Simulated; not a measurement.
## Single-point calculation of CH3MgOSi (charge +1)

The run: single-point calculation of CH3MgOSi, charge +1. Method and program: RKS wB97M-V/def2-TZVPP.

The geometry comes from this level: PBE0-D4/def2-TZVP.

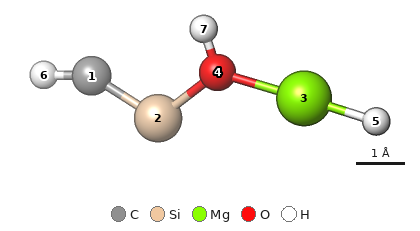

*The structure as given in the input (ball-and-stick view, seen at an oblique angle; atoms are numbered from 1 in the order of the input). Sticks mark near contacts.*

## Input
```yaml
crystal:
  periodic: [false, false, false]
  atoms:
    - {symbol: C, position_ang: [-1.512095, 0.136804, 0.407652]}
    - {symbol: Si, position_ang: [0.046006, 0.693354, 0.094751]}
    - {symbol: Mg, position_ang: [3.085921, -0.507456, -0.770433]}
    - {symbol: O, position_ang: [1.155841, -0.602612, -0.315095]}
    - {symbol: H, position_ang: [4.699708, -0.396137, -1.146425]}
    - {symbol: H, position_ang: [-2.533938, 0.371339, 0.680072]}
    - {symbol: H, position_ang: [0.713906, -1.463552, -0.302349]}
basis:
  gaussian: {orbitals: def2-TZVPP}
total_charge: 1
hamiltonian: {xc: {name: wB97M-V}}
```

Run as:
```bash
dft run in.yaml --threads 2 --pin off --events-out ev --progress --plain --max-ram 4352MiB
```

## Log
```
Functional definition: wB97M-V
  name "wB97M-V"
  cite "Mardirossian & Head-Gordon, J. Chem. Phys. 144, 214110 (2016) doi:10.1063/1.4952647"
  cite "Becke, J. Chem. Phys. 107, 8554 (1997) doi:10.1063/1.475007"
  cite "Vydrov & Van Voorhis, J. Chem. Phys. 133, 244103 (2010) doi:10.1063/1.3521275"
  # Of w^i u^j: cxij and so on, Table III.
  parameter omega = 0.3/bohr
  parameter cx = 0.15
  parameter cx01 = 1.007
  parameter cx10 = 0.259
  parameter css00 = 0.443
  parameter css04 = -1.437
  parameter css10 = -4.535
  parameter css20 = -3.390
  parameter css43 = 4.278
  parameter cos00 = 1.000
  parameter cos10 = 1.358
  parameter cos20 = 2.924
  parameter cos21 = -8.812
  parameter cos60 = -1.390
  parameter cos61 = 9.142
  parameter b = 6.0
  parameter c = 0.01
  gx(w, u) = 1 - cx + cx01*u + cx10*w
  gss(w, u) = css00 + css04*u^4 + css10*w + css20*w^2 + css43*w^4*u^3
  gos(w, u) = cos00 + cos10*w + (cos20 + cos21*u)*w^2 + (cos60 + cos61*u)*w^6
  exchange = spin_sum(e_x_unif_sr(omega)*gx(b97_w, b97_u_x)) + cx*exact_x_sr(omega) + exact_x_lr(omega)
  correlation = spin_sum(e_c_pw_mod_same_spin*gss(b97_w, b97_u_same))
      + integral(e_c_pw_mod_opposite_spin*gos(b97_w_opposite, b97_u_opposite)) + vv10(b, c)
1087 factors; their error is unknown
256 factors; integrals over basis functions are off by at most 3.4e-5 eV
mean field evaluation 1: about -16425.1243 eV, gradient 9.3e1 eV
mean field evaluation 2: about -16412.1301 eV, gradient 1.1e2 eV
mean field evaluation 4: about -16443.8618 eV, gradient 1.4e1 eV
mean field evaluation 8: about -16444.4348 eV, gradient 2.0e-1 eV
mean field evaluation 16: about -16444.4527 eV, gradient 5.1e-4 eV
mean field -16444.45267688 eV, -604.3224894251 hartree, gradient 6.0e-5 eV, S^2 0.000000; 2 other end points of the search recorded, 0 dependent functions left out
reference -16444.45273642 eV, -604.3224916129 hartree; 21, 21 occupied and 157, 157 virtual orbitals, 1087 factors
Total energy: -16444.45273642 eV, -604.3224916129 hartree
```

## Summary

| quantity | value |
| --- | --- |
| outcome | converged |
| total energy | −16444.4527 eV |
| SCF solution under orbital rotations | stable |
| hardware | 2 threads of Arm Neoverse V1, 23 GiB of memory available, shared host |
| wall time | 16 s (CPU time 30 s) |
| peak memory | 0.4 GiB |
